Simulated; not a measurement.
# Infrared spectrum of SrCl₂ from first principles

SrCl₂, cubic, space group Fm3̄m (No. 225), a = 7.041 Å. The modes were computed with PBE by linear response, at the computed lattice constants. Each line is drawn with a width of 12 cm⁻¹, chosen for the plot; the lines are those of transverse modes, and the longitudinal ones of polar modes lie higher.

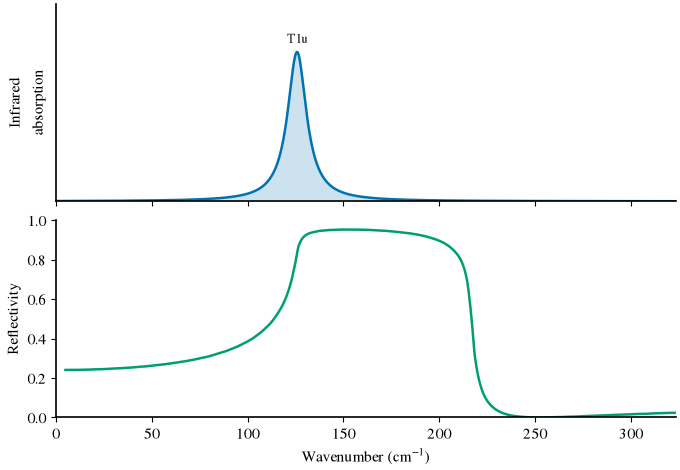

The primitive cell has three atoms, so there are 6 optical modes at the zone centre; they fall on two frequencies. Only the T1u mode at 125.8 cm⁻¹ shows in the infrared spectrum. The vibrations raise the dielectric constant from 2.88 (electrons alone) to 8.55. By the Lyddane–Sachs–Teller relation the longitudinal partner of the single infrared mode then lies at 217 cm⁻¹. More than 80 % of the light is reflected from about 125 to 210 cm⁻¹: the reststrahlen band. The reflectivity treats each mode as an oscillator whose damping is assumed to be 2 % of its frequency.

Measured cost: 8.9 s on 4 threads of Arm Neoverse V2, shared host (DFPT phonons, PBE, SrCl2, 3 atoms, k-mesh 6×6×6, cutoff 420 eV).
